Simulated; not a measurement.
# ZnCdS₂ seen along its three axes

ZnCdS₂ in the tetragonal space group P4̄m2; a = 3.927 Å and c = 5.656 Å. Cell and atoms were relaxed with PBEsol.

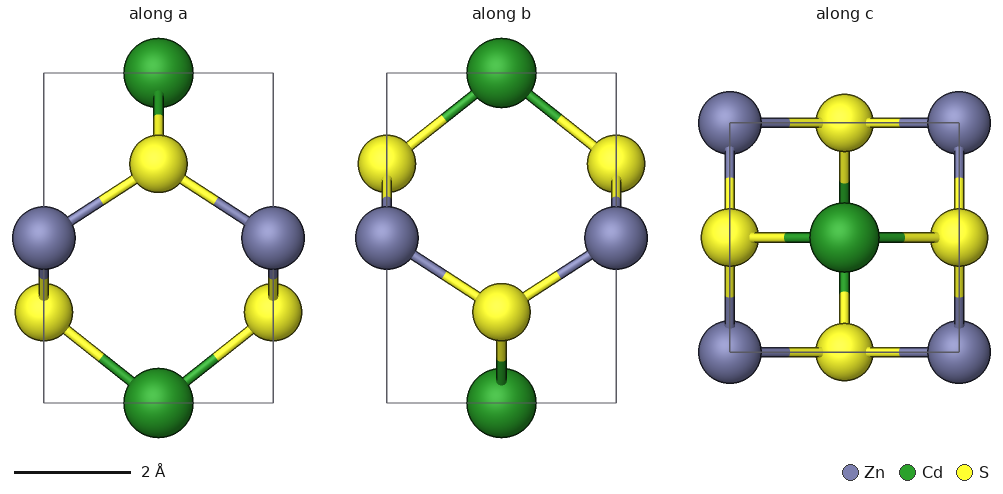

Down c the outline of the cell is a square, 3.93 Å on a side. The other two views show the cell's height c = 5.66 Å.

Atoms that lie behind one another merge in such a view: the 10 balls drawn show at 7 places down a, 7 places down b and 9 places down c.

The run says nothing on whether this crystal structure is the stable one.

Run time: 31 s on 2 threads of Arm Neoverse V2, shared host (cell relaxation, PBEsol, ZnCdS2, 4 atoms, k-mesh 8×8×6, cutoff 420 eV).
